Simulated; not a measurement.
# NiSb (Breithauptite): convergence and level of theory in optics

Settings are changed, step by step, from a base run on NiSb (Breithauptite). The cell comes from an older database entry, whose edges can differ from later determinations, mostly by under a per cent.

Main program and level: unnamed code; DFT, PBE, plane-wave PAW, default files, scalar-relativistic, independent-particle optical response without local fields.

The database entry behind the starting cell differs from later determinations by our own check (c about 0.3 % short), so it need not match the best structure at ambient conditions.

**1. The starting structure**

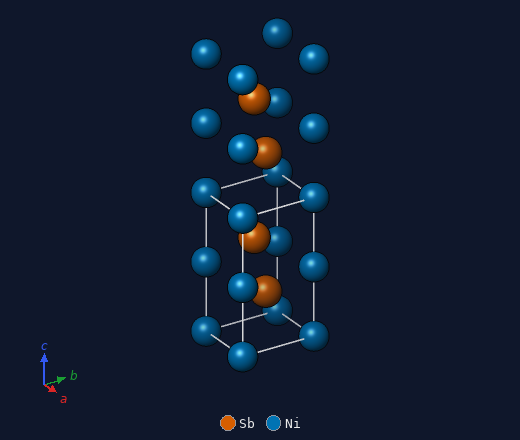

The starting structure, seen slightly off an axis (antimony orange, nickel blue). 1×1×2 cells are drawn. Some periodic images of atoms are drawn too.

**2. Spectrum**

With the density converged, the vertical transitions are summed over the zone.

The input, input.yaml:

```yaml
crystal:
  lattice:
    - [3.928, 0.0, 0.0]
    - [-1.964, 3.4017477861, 0.0]
    - [0.0, 0.0, 5.12]
  atoms:
    - { symbol: Sb, position: [0.6666666667, 0.3333333333, 0.75] }
    - { symbol: Sb, position: [0.3333333333, 0.6666666667, 0.25] }
    - { symbol: Ni, position: [0.0, 0.0, 0.5] }
    - { symbol: Ni, position: [0.0, 0.0, 0.0] }
kpoints:
  mp_grid: { grid: [9, 9, 6] }
scf:
  occupations: { method: fermi_dirac, width: 0.05 }
hamiltonian:
  xc: pbe
  pseudopotentials: { kind: paw }
output:
  optics:
    e_range: [0, 20]
    de: 0.05
    sigma: 0.15
    drude_damping: 0.05
    nscf_kmesh: { grid: [12, 12, 7] }
    bands: { spectra_wanted_up_to: 20 }
```

Command:

```sh
dft run input.yaml --threads 4 --pin off --max-ram 8192MiB --backend cpu --events-out ev --progress --plain --runs-dir out
```

Numbers of over 12 decimals in the logs are rounded to 6 here.

The program printed:

```text
[...]
Crystal: 4 atoms, lattice volume = 68.414 Å³
Basis set: ecut = 420 eV, 1385 PW (Γ)
Bands: 40, of which v1, the nominal top of the filled ones, is band 33 counted from 1 (32 counted from 0)
[...]
Space group: P63/mmc (ITA 194), of the structure as read, at distance tolerance 4.1e-5 Å
k-points: 48 of 486
[...]
SCF 1 converged in 10 iterations: F = -24649.441459 eV  dr2 = 6.89e-12
[...]
SCF converged after 10 iterations
Free energy (F): -24649.441459 eV
[...]
Fermi energy:    15.328709 eV
[...]
(head of the table of spectra)
# intraband_term = drude
# n_periodic_directions = 3
# eps1_interband_at_0(xx yy zz xy xz yz) = 164.681567 164.681567 86.574941 0.000000 -0.000000 0.000000
# eps1_interband_at_0_completed(xx yy zz) = 164.792254 164.792254 86.685432
# k_sum = mesh_cells
# eps2_relative_error = 0.0023
# drude_weight_relative_error = 0.0038
# eps1_interband_at_0_relative_error = 0.0184
# f_sum_interband_n_eff(xx yy zz) = 32.791572 32.791572 33.291615
# f_sum_interband_n_eff_momentum_only(xx yy zz) = 16.562000 16.562000 16.785669
# fermi_ev = 15.326063
# fermi_mp_grid = 12 12 7
# fermi_mp_shift = 0 0 0
# occupation_method = fermi_dirac
# smearing_width_ev = 5e-2
# drude_damping_ev = 5e-2
# drude_plasma_energy_squared_ev2(xx yy zz xy xz yz) = 42.232948 42.232948 35.778295 0.000000 0.000000 0.000000
# drude_plasma_energy_ev(xx yy zz) = 6.498688 6.498688 5.981496
# f_sum_intraband_n_eff(xx yy zz) = 2.095465 2.095465 1.775205
# f_sum_n_eff(xx yy zz) = 34.887037 34.887037 35.066820 of n_electrons = 66.000000
```

It took 97 s on 4 threads of Intel Xeon Platinum 8488C (Sapphire Rapids), shared host; peak memory 1.9 GiB.

This run has no spin polarisation, although Ni can carry a moment.

Numbers from this step:

* main peak of the optical conductivity above 1 eV, first axis: 3.589 eV
* Drude plasma energy, first axis: 6.499 eV
* bands summed: 78
* spectra valid up to: 31.96 eV
* program's estimate of the k-sum error in Im epsilon: 0.23 %
* electrons in the f-sum: 34.89

The Im ε has structure finer than the step of the table below, so its rows give means over 1 eV, whole bins alone (the curve runs from 0.3 to 20 eV). Peaks (eV: height): E ∥ x or y 3.0: 17.7; E ∥ z 3.6: 21.0.

Table of Im ε by photon energy; means over each step:

```
photon energy (eV)  E ∥ x or y  E ∥ z
                 1        42.6   25.1
                 2        15.5   12.4
                 3        15.7   14.6
                 4        12.6   16.4
                 5        7.40   9.93
                 6        5.35   5.25
                 7        4.83   5.50
                 8        4.39   4.13
                 9        3.41   2.13
                10        2.32   2.01
                11        1.78   2.00
                12        1.29   1.36
                13       0.998   1.14
                14       0.875   1.01
                15       0.761  0.903
                16       0.638  0.786
                17       0.602  0.739
                18       0.562  0.610
                19       0.443  0.594
```

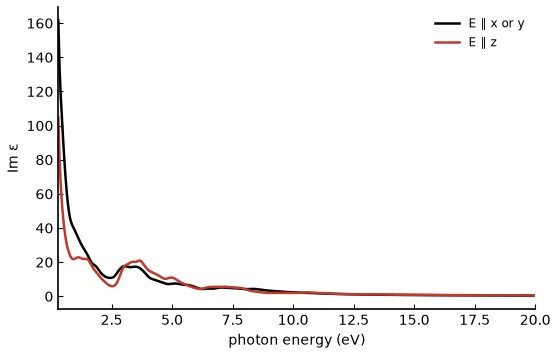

Im ε against photon energy.

**3. Functional LDA**

Another local or semilocal functional on the same cell shows how much of the result is the choice of functional.

This step: DFT, LDA, plane-wave PAW, default files, scalar-relativistic, independent-particle optical response without local fields.

Edit input.yaml of step 2 so:

```diff
@@ -15,3 +15,3 @@
 hamiltonian:
-  xc: pbe
+  xc: lda
   pseudopotentials: { kind: paw }
```

The program printed:

```text
[...]
Crystal: 4 atoms, lattice volume = 68.414 Å³
Basis set: ecut = 420 eV, 1385 PW (Γ)
Bands: 40, of which v1, the nominal top of the filled ones, is band 33 counted from 1 (32 counted from 0)
[...]
k-points: 48 of 486
[...]
SCF 1 converged in 11 iterations: F = -24219.652723 eV  dr2 = 2.31e-12
[...]
SCF converged after 11 iterations
Free energy (F): -24219.652723 eV
[...]
Fermi energy:    14.927537 eV
[...]
(head of the table of spectra)
# intraband_term = drude
# n_periodic_directions = 3
[...]
# eps1_interband_at_0_completed(xx yy zz) = 171.440800 171.440800 90.558567
# k_sum = mesh_cells
# eps2_relative_error = 0.0024
# drude_weight_relative_error = 0.0072
# eps1_interband_at_0_relative_error = 0.0189
# f_sum_interband_n_eff(xx yy zz) = 32.908089 32.908089 33.418715
# f_sum_interband_n_eff_momentum_only(xx yy zz) = 16.590798 16.590798 16.812153
# fermi_ev = 14.928156
# fermi_mp_grid = 12 12 7
# fermi_mp_shift = 0 0 0
# occupation_method = fermi_dirac
# smearing_width_ev = 5e-2
# drude_damping_ev = 5e-2
[...]
# drude_plasma_energy_ev(xx yy zz) = 6.522203 6.522203 6.002489
# f_sum_intraband_n_eff(xx yy zz) = 2.110656 2.110656 1.787688
# f_sum_n_eff(xx yy zz) = 35.018746 35.018746 35.206403 of n_electrons = 66.000000
```

The job ended after 95 s (4 threads; peak memory 1.9 GiB).

This step gave:

| Property | Result |
| --- | --- |
| main peak of the optical conductivity above 1 eV, first axis | 3.558 eV |
| Drude plasma energy, first axis | 6.522 eV |
| spectra valid up to | 31.98 eV |
| program's estimate of the k-sum error in Im epsilon | 0.24 % |
| electrons in the f-sum | 35.02 |

The Im ε, E ∥ x or y has structure finer than the step of the table below, so its rows give means over 2 eV, whole bins alone (the curve runs from 0.3 to 20 eV). Peaks (eV: height): base run 3.0: 17.7; functional LDA 3.0: 17.5.

The runs together, line E ∥ x or y. Table of Im ε, E ∥ x or y by photon energy; means over each step:

```
photon energy (eV)  base run  functional LDA
                 2      19.0            19.5
                 4      12.5            12.2
                 6      5.65            5.53
                 8      4.37            4.30
                10      2.41            2.40
                12      1.31            1.31
                14     0.874           0.871
                16     0.658           0.662
                18     0.548           0.558
```

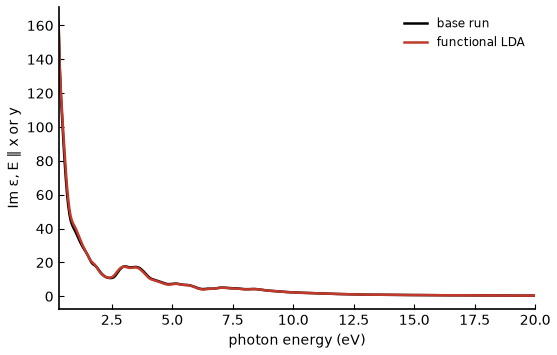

Im ε, E ∥ x or y, plotted against photon energy.

The conductivity's main peak above 1 eV goes from 3.59 to 3.56 eV and the Drude plasma energy along the first axis goes from 6.50 to 6.52 eV, at about the same cost.

**4. Functional r2SCAN**

r2SCAN is a meta-GGA; through the kinetic-energy density it tends to open gaps somewhat over a GGA.

This step: DFT, r2SCAN, plane-wave PAW, default files, scalar-relativistic, independent-particle optical response without local fields.

Edit input.yaml of step 3 so:

```diff
@@ -15,3 +15,3 @@
 hamiltonian:
-  xc: lda
+  xc: r2scan
   pseudopotentials: { kind: paw }
```

The program printed:

```text
[...]
Crystal: 4 atoms, lattice volume = 68.414 Å³
Basis set: ecut = 500 eV, 1729 PW (Γ), exchange–correlation on 120×120×160 points (64 copies of the dense FFT grid, shifted against one another)
Bands: 40, of which v1, the nominal top of the filled ones, is band 33 counted from 1 (32 counted from 0)
[...]
k-points: 48 of 486
[...]
SCF 1 converged in 14 iterations: F = -24689.861503 eV  dr2 = 2.12e-12
[...]
SCF converged after 14 iterations
Free energy (F): -24689.861503 eV
[...]
Fermi energy:    15.237622 eV
[...]
(head of the table of spectra)
# intraband_term = drude
# n_periodic_directions = 3
[...]
# eps1_interband_at_0_completed(xx yy zz) = 134.510142 134.510142 75.120793
# k_sum = mesh_cells
# eps2_relative_error = 0.0025
# drude_weight_relative_error = 0.0070
# eps1_interband_at_0_relative_error = 0.0173
# f_sum_interband_n_eff(xx yy zz) = 34.431038 34.431038 34.893615
# f_sum_interband_n_eff_momentum_only(xx yy zz) = 15.827637 15.827637 16.044829
# fermi_ev = 15.228982
# fermi_mp_grid = 12 12 7
# fermi_mp_shift = 0 0 0
# occupation_method = fermi_dirac
# smearing_width_ev = 5e-2
# drude_damping_ev = 5e-2
[...]
# drude_plasma_energy_ev(xx yy zz) = 6.577106 6.577106 6.143342
# f_sum_intraband_n_eff(xx yy zz) = 2.146341 2.146341 1.872571
# f_sum_n_eff(xx yy zz) = 36.577379 36.577379 36.766187 of n_electrons = 66.000000
```

The job ended after 2 min (4 threads; peak memory 2.2 GiB; 7.7 min of CPU time).

Read-outs, printed or worked out from the files:

* main peak of the optical conductivity above 1 eV, first axis: 3.792 eV
* Drude plasma energy, first axis: 6.577 eV
* spectra valid up to: 33.59 eV
* program's estimate of the k-sum error in Im epsilon: 0.25 %
* electrons in the f-sum: 36.58

The Im ε, E ∥ x or y has structure finer than the step of the table below, so its rows give means over 2 eV, whole bins alone (the curve runs from 0.3 to 20 eV). Peaks (eV: height): base run 3.0: 17.7; functional r2SCAN 3.2: 16.9.

The runs together, line E ∥ x or y. The Im ε, E ∥ x or y by photon energy; means over each step:

```
photon energy (eV)  base run  functional r2SCAN
                 2      19.0               17.7
                 4      12.5               13.0
                 6      5.65               5.65
                 8      4.37               4.42
                10      2.41               2.84
                12      1.31               1.54
                14     0.874              0.929
                16     0.658              0.699
                18     0.548              0.563
```

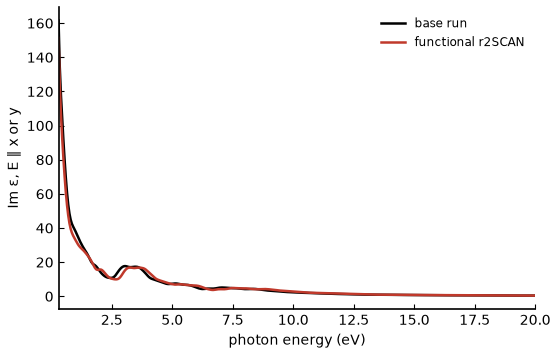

Im ε, E ∥ x or y against photon energy.

The conductivity's main peak above 1 eV goes from 3.59 to 3.79 eV and the Drude plasma energy along the first axis goes from 6.50 to 6.58 eV, at 1.3 times the base run's time.

**5. Spin-orbit coupling**

Does spin-orbit coupling matter here? It needs spinor wave functions, so it costs several times more.

This step: DFT, PBE, plane-wave PAW, default files, with spin-orbit coupling, independent-particle optical response without local fields.

Edit input.yaml of step 4 so:

```diff
@@ -15,4 +15,7 @@
 hamiltonian:
-  xc: r2scan
-  pseudopotentials: { kind: paw }
+  xc: pbe
+  pseudopotentials: { kind: paw_fr }
+magnetization:
+  noncollinear: true
+  spin_orbit: true
 output:
```

The program printed:

```text
Engine: dft, x86_64-unknown-linux-gnu
Pseudopotentials: kind: paw_fr
Pseudopotential: Sb, paw_fr, valence charge 15, recommended cutoff 420 eV (normal), Sb.paw#standard-fr
Pseudopotential: Ni, paw_fr, valence charge 18, recommended cutoff 420 eV (normal), Ni.paw#standard-fr
Functional definition: PBE
  parameter kappa = 0.804
  parameter beta = 0.066725
  exchange = pbe_x(kappa = kappa, mu = beta*pi^2/3)
  correlation = pbe_c(beta = beta)
non-collinear run that drives no moment, with spin-orbit: no starting moment large enough to seed its density (crystal.atoms[].spin), no starting occupations that ask for one, no magnetisation constraint and no magnetic field, so the semilocal B_xc is pinned to zero
Crystal: 4 atoms, lattice volume = 68.414 Å³
Basis set: ecut = 420 eV, 1385 PW (Γ)
Bands: 80, of which v1, the nominal top of the filled ones, is band 66 counted from 1 (65 counted from 0)
Symmetry: 24 space group operations + 24 with time reversal
Magnetic group: BNS 194.264 (UNI 1494), of the structure as read, at distance tolerance 4.1e-5 Å
k-points: 48 of 486
Projection manifold: j_resolved (fully-relativistic pseudo-atomic orbitals)
Non-local potential: Sb, projectors of the file, l = 0: 2, l = 1: 4, l = 2: 4, l = 3: 4
Non-local potential: Ni, projectors of the file, l = 0: 3, l = 1: 4, l = 2: 6, l = 3: 2
PAW form: soft (Blöchl's): semilocal exchange-correlation on the pseudo side does not see the compensation charge
PAW one-centre angular grid: Sb, 590 points (default); XC on 96 Gauss nodes
PAW one-centre angular grid: Ni, 590 points (default); XC on 64 Gauss nodes
Initial density: superposition of atomic densities (chi_scale 0.1, normalization cell, long waves kept (reshape's long-wave potential 0.00 eV rms))
Initial wavefunctions: pseudopotential atomic-orbital guess
Functional: x = pbe(κ = 0.804, μ = 0.219515), c = pbe(β = 0.066725)
SCF iter   1: F=—  HF=-24659.508445 eV  |F-HF|=—  |Δ(HF+E_count)|=         —  Δρ=2.14e-1  dr2=2.91e1  dr2_m=0.00e0 (ungated)  ethr=3.10e-3  |M|=0.00e0 ∫|m|=0.00e0 μB  |m|>n=0.0e0 m-floor=0.0e0 τ_xc=0.0e0  β_m=0.30  ⟨swp⟩=7.6  Hψ=9137  notcnv=0  defer=100
preconditioner: auto → Kerker (q_TF=auto, 2.712 Å⁻¹)  [metal: Δε(μ)=0.106 eV  Ē_g=18.112 eV  σ=0.050 eV  W_gap=0.43  n_scr=22 (ndim 8)  ℏωp=31.7 eV  f_vac=0.000  D(μ)=1.46/eV (n_scr^D=8)]
spin=Noncollinear: Kerker preconditioning applied to the charge; magnetization (m_x, m_y, m_z) channels mix plain (no charge-response kernel on spin).
SCF iter   2: F=—  HF=-24656.034131 eV  |F-HF|=—  |Δ(HF+E_count)|=    3.47e0  Δρ=5.41e-2  dr2=1.90e0  dr2_m=0.00e0 (ungated)  ethr=3.10e-3  |M|=0.00e0 ∫|m|=0.00e0 μB  |m|>n=0.0e0 m-floor=0.0e0 τ_xc=0.0e0  β_m=0.29  ⟨swp⟩=3.9  Hψ=4241  notcnv=0  defer=322
SCF iter   3: F=—  HF=-24655.502794 eV  |F-HF|=—  |Δ(HF+E_count)|=   5.31e-1  Δρ=3.68e-2  dr2=2.07e0  dr2_m=0.00e0 (ungated)  ethr=2.87e-3  |M|=0.00e0 ∫|m|=0.00e0 μB  |m|>n=0.0e0 m-floor=0.0e0 τ_xc=0.0e0  β_m=0.48  ⟨swp⟩=2.1  Hψ=2853  notcnv=0  defer=296
SCF iter   4: F=—  HF=-24654.916507 eV  |F-HF|=—  |Δ(HF+E_count)|=   5.86e-1  Δρ=4.56e-2  dr2=8.60e-1  dr2_m=0.00e0 (ungated)  ethr=2.87e-3  |M|=0.00e0 ∫|m|=0.00e0 μB  |m|>n=0.0e0 m-floor=0.0e0 τ_xc=0.0e0  β_m=0.74  ⟨swp⟩=2.8  Hψ=2836  notcnv=0  defer=290
SCF iter   5: F=—  HF=-24654.913605 eV  |F-HF|=—  |Δ(HF+E_count)|=   2.90e-3  Δρ=1.66e-2  dr2=2.61e-1  dr2_m=0.00e0 (ungated)  ethr=1.30e-3  |M|=0.00e0 ∫|m|=0.00e0 μB  |m|>n=0.0e0 m-floor=0.0e0 τ_xc=0.0e0  β_m=0.68  ⟨swp⟩=2.1  Hψ=2510  notcnv=0  defer=284
SCF iter   6: F=—  HF=-24654.896270 eV  |F-HF|=—  |Δ(HF+E_count)|=   1.73e-2  Δρ=1.67e-2  dr2=2.08e-1  dr2_m=0.00e0 (ungated)  ethr=3.96e-4  |M|=0.00e0 ∫|m|=0.00e0 μB  |m|>n=0.0e0 m-floor=0.0e0 τ_xc=0.0e0  β_m=0.84  ⟨swp⟩=1.9  Hψ=1917  notcnv=0  defer=284
SCF iter   7: F=—  HF=-24654.869694 eV  |F-HF|=—  |Δ(HF+E_count)|=   2.66e-2  Δρ=3.35e-3  dr2=8.94e-3  dr2_m=0.00e0 (ungated)  ethr=3.15e-4  |M|=0.00e0 ∫|m|=0.00e0 μB  |m|>n=0.0e0 m-floor=0.0e0 τ_xc=0.0e0  β_m=0.85  ⟨swp⟩=2.0  Hψ=1998  notcnv=0  defer=284
SCF iter   8: F=—  HF=-24654.869111 eV  |F-HF|=—  |Δ(HF+E_count)|=   5.83e-4  Δρ=2.81e-4  dr2=7.97e-5  dr2_m=0.00e0 (ungated)  ethr=1.35e-5  |M|=0.00e0 ∫|m|=0.00e0 μB  |m|>n=0.0e0 m-floor=0.0e0 τ_xc=0.0e0  β_m=0.92  ⟨swp⟩=1.9  Hψ=2238  notcnv=0  defer=284
SCF iter   9: F=—  HF=-24654.869152 eV  |F-HF|=—  |Δ(HF+E_count)|=   4.10e-5  Δρ=5.98e-4  dr2=2.17e-4  dr2_m=0.00e0 (ungated)  ethr=1.21e-7  |M|=0.00e0 ∫|m|=0.00e0 μB  |m|>n=0.0e0 m-floor=0.0e0 τ_xc=0.0e0  β_m=0.92  ⟨swp⟩=2.0  Hψ=3035  notcnv=0  defer=284
SCF iter  10: F=—  HF=-24654.869126 eV  |F-HF|=—  |Δ(HF+E_count)|=   2.61e-5  Δρ=1.31e-4  dr2=1.26e-5  dr2_m=0.00e0 (ungated)  ethr=1.21e-7  |M|=0.00e0 ∫|m|=0.00e0 μB  |m|>n=0.0e0 m-floor=0.0e0 τ_xc=0.0e0  β_m=0.96  ⟨swp⟩=2.0  Hψ=2131  notcnv=0  defer=284
SCF iter  11: F=—  HF=-24654.869123 eV  |F-HF|=—  |Δ(HF+E_count)|=   2.16e-6  Δρ=1.07e-5  dr2=5.92e-8  dr2_m=0.00e0 (ungated)  ethr=1.90e-8  |M|=0.00e0 ∫|m|=0.00e0 μB  |m|>n=0.0e0 m-floor=0.0e0 τ_xc=0.0e0  β_m=0.98  ⟨swp⟩=1.9  Hψ=2238  notcnv=0  defer=284
SCF iter  12: F=—  HF=-24654.869126 eV  |F-HF|=—  |Δ(HF+E_count)|=   2.79e-6  Δρ=5.68e-6  dr2=1.47e-8  dr2_m=0.00e0 (ungated)  ethr=8.97e-11  |M|=0.00e0 ∫|m|=0.00e0 μB  |m|>n=0.0e0 m-floor=0.0e0 τ_xc=0.0e0  β_m=0.83  ⟨swp⟩=2.1  Hψ=3344  notcnv=0  defer=284
SCF iter  13: F=—  HF=-24654.869126 eV  |F-HF|=—  |Δ(HF+E_count)|=   5.18e-9  Δρ=8.51e-7  dr2=5.39e-10  dr2_m=0.00e0 (ungated)  ethr=2.22e-11  |M|=0.00e0 ∫|m|=0.00e0 μB  |m|>n=0.0e0 m-floor=0.0e0 τ_xc=0.0e0  β_m=0.82  ⟨swp⟩=2.9  Hψ=3598  notcnv=0  defer=284
SCF iter  14: F=—  HF=-24654.869126 eV  |F-HF|=—  |Δ(HF+E_count)|=  7.64e-11  Δρ=4.65e-7  dr2=1.70e-10  dr2_m=0.00e0 (ungated)  ethr=1.00e-12  |M|=0.00e0 ∫|m|=0.00e0 μB  |m|>n=0.0e0 m-floor=0.0e0 τ_xc=0.0e0  β_m=0.91  ⟨swp⟩=2.8  Hψ=2868  notcnv=0  defer=284
SCF iter  15: F=-24654.869126 eV  HF=-24654.869126 eV  |F-HF|=7.28e-12  |Δ(HF+E_count)|=  1.46e-11  Δρ=7.61e-8  dr2=2.71e-12  dr2_m=0.00e0 (ungated)  ethr=1.00e-12  |M|=0.00e0 ∫|m|=0.00e0 μB  |m|>n=0.0e0 m-floor=0.0e0 τ_xc=0.0e0  ⟨swp⟩=9.6  Hψ=7857  notcnv=0
SCF 1 converged in 15 iterations: F = -24654.869126 eV  dr2 = 2.71e-12
[...]
NSCF: frozen V_eff on 76 k-points
```

Wall time 14 min (4 threads); peak memory 5.4 GiB.

The run was cut off at the time limit after its SCF cycle had converged; no result of it is taken.

**6. The ladder**

Missteps, static runs and runs along another axis are left out of this table.

Times are for 4 threads of Intel Xeon Platinum 8488C (Sapphire Rapids), shared host. The series side by side:

```
no.                run  main peak of the optical conductivity above 1 eV, first axis (eV)  Drude plasma energy, first axis (eV)   time  memory (GiB)
  1           spectrum                                                              3.589                                 6.499   97 s           1.9
  2     functional LDA                                                              3.558                                 6.522   95 s           1.9
  3  functional r2SCAN                                                              3.792                                 6.577  2 min           2.2
```

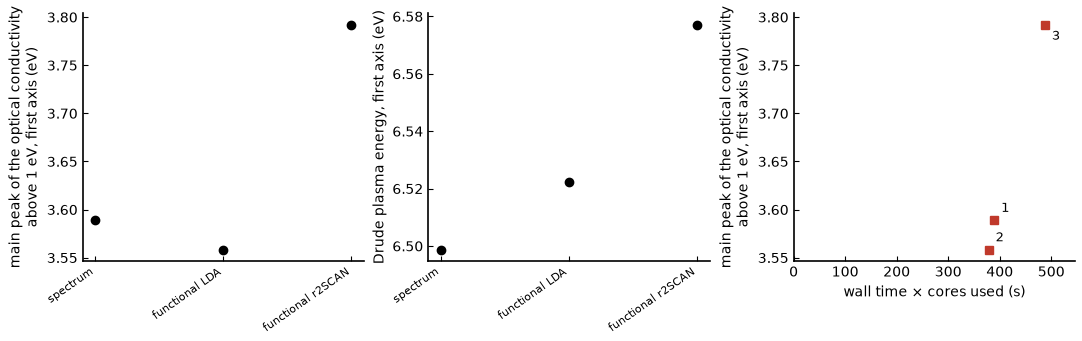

The series as plots; the last panel sets the first result against cost, with the runs numbered as in the table.

**7. Results**

```yaml
main_peak_of_the_optical_conductivity_above_1_ev_first_axis: 3.59 eV
drude_plasma_energy_first_axis: 6.50 eV
```

**Reading.** The Drude plasma energy along the first axis moves most in “functional r2SCAN” (+1 %). It changes by under 1 % in “functional LDA”. Along x the bare Drude plasma energy is 6.5 eV; Re ε first rises through zero at 2.53 eV, far lower, because interband transitions screen the carriers. Im ε is 11 there, so the loss peak at that energy is weak. In the base run ε includes the program's bounded estimate of what the bands above those summed add. The carriers' damping of 0.05 eV is typed, not computed; at 0.8 eV the carriers give 9 % of Im ε along the first axis; the rest comes from the sum over bands, which at low energy also holds close bands and the noise of the mesh. The run has no spin polarisation; magnetic order or correlation, untested here, could change the spectrum. Spin-orbit coupling is left out of the base run although heavy atoms are present. The Fermi-Dirac width of 0.05 eV acts as an electron temperature of 580 K in the carriers' term. Besides steps told in other documents, this task had 1 step that ran out of time; those not told in a step above aren't shown.

[Logs are printed without paths, hosts, clocks, repeated set-up lines and the standing remarks that a program may print on its own settings, such as how far it seeks lower states.]

[Hosts, paths, dates, database ids (printed as entryN), source tags and the programs' standing remarks are cut or masked in the printed files.]
